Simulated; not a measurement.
N$_{2}$: single-point calculation

The run: single-point calculation of N$_{2}$. Method and program: RKS PBE0-D4/def2-TZVPPD.

The geometry comes from this level: PBE0-D4/def2-TZVP.

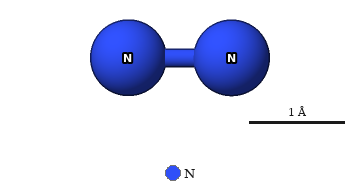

The structure as given in the input (ball-and-stick view, seen on its broad side). Bond lengths as drawn: N–N 1.09 Å.

Input file:
```yaml
crystal:
  periodic: [false, false, false]
  atoms:
    - {symbol: N, position_ang: [-0.824037, -0.825020, -3.677489]}
    - {symbol: N, position_ang: [-0.121318, 0.005306, -3.737836]}
basis:
  gaussian: {orbitals: "def2-TZVPPD.json"}
hamiltonian: {xc: pbe0, dispersion: d4}
output: {orbitals: {seedname: orbitals}}
```

Machine: 4 threads of Arm Neoverse V1, 23 GiB of memory available, shared host.

Launch command:
```bash
dft run in.yaml --threads 4 --pin off --events-out ev --progress --plain --max-ram 9574MiB
```

Output:
```
Functional definition: PBE0
  name "PBE0"
  cite "Adamo & Barone, J. Chem. Phys. 110, 6158 (1999) doi:10.1063/1.478522"
  cite "Perdew, Burke & Ernzerhof, Phys. Rev. Lett. 77, 3865 (1996) doi:10.1103/PhysRevLett.77.3865"
  parent pbe
  parameter a = 0.25
  parameter kappa = 0.804
  parameter beta = 0.06672455060314922
  exchange = (1 - a)*pbe_x(kappa = kappa, mu = beta*pi^2/3) + a*exact_x
  correlation = pbe_c(beta = beta)
358 factors; their error is unknown
mean field evaluation 1: about -2977.2236 eV, gradient 2.3e1 eV
mean field evaluation 2: about -2977.7499 eV, gradient 1.5e1 eV
mean field evaluation 4: about -2978.1848 eV, gradient 6.3e-2 eV
mean field evaluation 8: about -2978.1995 eV, gradient 3.0e-4 eV
mean field -2978.19949009 eV, -109.4468125646 hartree, gradient 2.0e-6 eV, S^2 0.000000; 0 other end points of the search recorded, 0 dependent functions left out
reference -2978.19950544 eV, -109.4468131287 hartree; 7, 7 occupied and 67, 67 virtual orbitals, 358 factors
Total energy: -2978.20749469 eV, -109.4471067283 hartree
```

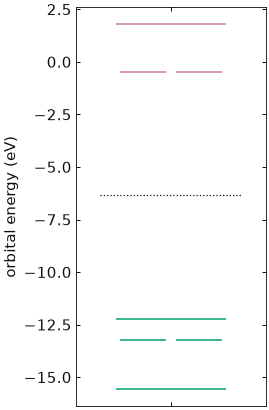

Orbital energies near the frontier; the dotted line parts filled from empty levels, and levels within 0.02 eV of each other stand side by side. Highest filled −12.21 eV, lowest empty −0.46 eV, 11.75 eV apart.

Key numbers:

| quantity | value |
| --- | --- |
| outcome | converged |
| total energy | −2978.2075 eV |
| mean-field energy | −2978.1995 eV |
| dispersion energy | −0.0080 eV |
| SCF solution under orbital rotations | stable |
| HOMO | −12.21 eV |
| LUMO | −0.46 eV |
| peak memory | 0.49 GiB |

Cost: the PBE0-D4/def2-TZVPPD run behind this (2 atoms in its input) took 0.2 s of wall time on 4 threads of Arm Neoverse V1. The machine was shared with other jobs. The program was a development build.
